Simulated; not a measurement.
**Single-point calculation, with input and output: CH$_{3}$AlBrF**

System: CH$_{3}$AlBrF.
Method: RHF-MP2, frozen core/def2-QZVPP.

The geometry comes from this level: PBE0-D4/def2-TZVP.

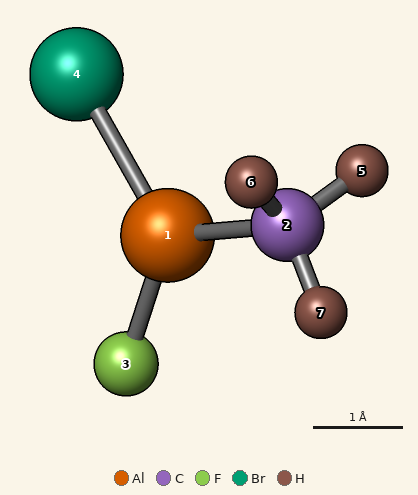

**Figure 1.** The structure (ball-and-stick view, seen at a tilt; atoms are numbered from 1 in the order of the input). Sticks mark near contacts.

Input file:
```yaml
crystal:
  periodic: [false, false, false]
  atoms:
    - {symbol: Al, position_ang: [-0.561009, 0.567407, 0.351487]}
    - {symbol: C, position_ang: [0.317490, -1.126545, 0.625362]}
    - {symbol: F, position_ang: [-1.927108, 0.691382, -0.556484]}
    - {symbol: Br, position_ang: [0.203938, 2.484262, 1.240479]}
    - {symbol: H, position_ang: [1.346356, -1.087994, 0.256918]}
    - {symbol: H, position_ang: [0.370236, -1.362183, 1.691894]}
    - {symbol: H, position_ang: [-0.203978, -1.938660, 0.115411]}
basis:
  gaussian: {orbitals: "def2-QZVPP.json"}
correlation: {method: mp2}
```

Hardware: 4 threads of Arm Neoverse V2, 23 GiB of memory available, shared host.

Launched with:
```bash
dft run in.yaml --threads 4 --pin off --events-out ev --progress --plain --max-ram 9574MiB
```

Output:
```
Functional definition: HF
  name "HF"
  cite "Fock, Z. Phys. 61, 126 (1930) doi:10.1007/BF01340294"
  parent pbe
  exchange = exact_x
  correlation = 0
2226 factors; integrals over basis functions are off by at most 7.8e-4 eV
mean field evaluation 1: about -80370.8198 eV, gradient 3.9e1 eV
mean field evaluation 2: about -80370.8689 eV, gradient 3.9e1 eV
mean field evaluation 4: about -80373.8904 eV, gradient 2.9e0 eV
mean field evaluation 8: about -80373.9252 eV, gradient 2.3e-1 eV
mean field -80373.92546141 eV, -2953.6872813036 hartree, gradient 6.8e-6 eV, S^2 0.000000; 0 other end points of the search recorded, 0 dependent functions left out
16 core orbitals not correlated: weight in the atoms' cores, before any rotation towards them, 0.999 or more for the frozen orbitals, at most 0.001 for the correlated occupied ones
reference -80373.92546141 eV, -2953.6872813036 hartree; 17, 17 occupied and 330, 330 virtual orbitals, 2226 factors
second order -30.91464960 eV of doubles, -0.00000000 eV of singles
Total energy: -80404.84011102 eV, -2954.8233737217 hartree
```

Results in brief:

```tsv
quantity	value
outcome	converged
total energy	−80404.8401 eV
mean-field energy	−80373.9255 eV
SCF solution under orbital rotations	stable
wall time	12 s (CPU time 44 s)
peak memory	1.5 GiB
```
